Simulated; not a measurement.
# Li interstitial in BaLiF₃: how the atoms around it move

A Li interstitial in BaLiF₃, a crystal with space group Pm3̄m: charge state +1, in a supercell of 81 atoms. The atoms were relaxed with PBEsol.

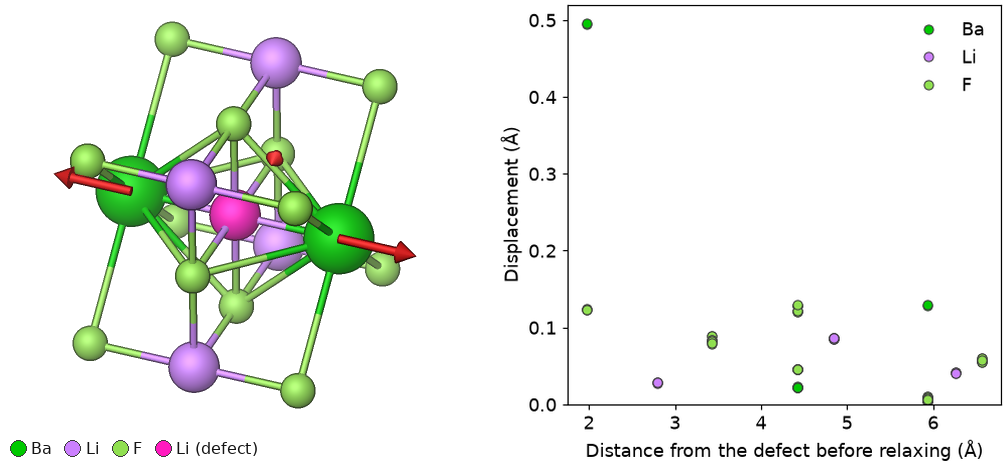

Left: the surroundings of the defect before relaxing, with arrows 3 times as long as the displacements. Right: how far each other atom moves.

The nearest neighbours of the Li atom are four F and two Ba. Some of them move toward it and others away: F from 1.98 Å to 1.86 Å; Ba from 1.98 Å to 2.47 Å. The largest displacement of another atom is 0.50 Å; beyond 5.6 Å, half the shortest distance between a defect and its periodic image, no atom moves by more than 0.13 Å.

Measured cost: 43 s on 4 threads of Intel Xeon 6975P-C (Granite Rapids), shared host (relaxation of atoms, PBEsol, Ba16Li17F48, 81 atoms, charge +1, k-mesh 1×1×1, cutoff 420 eV).
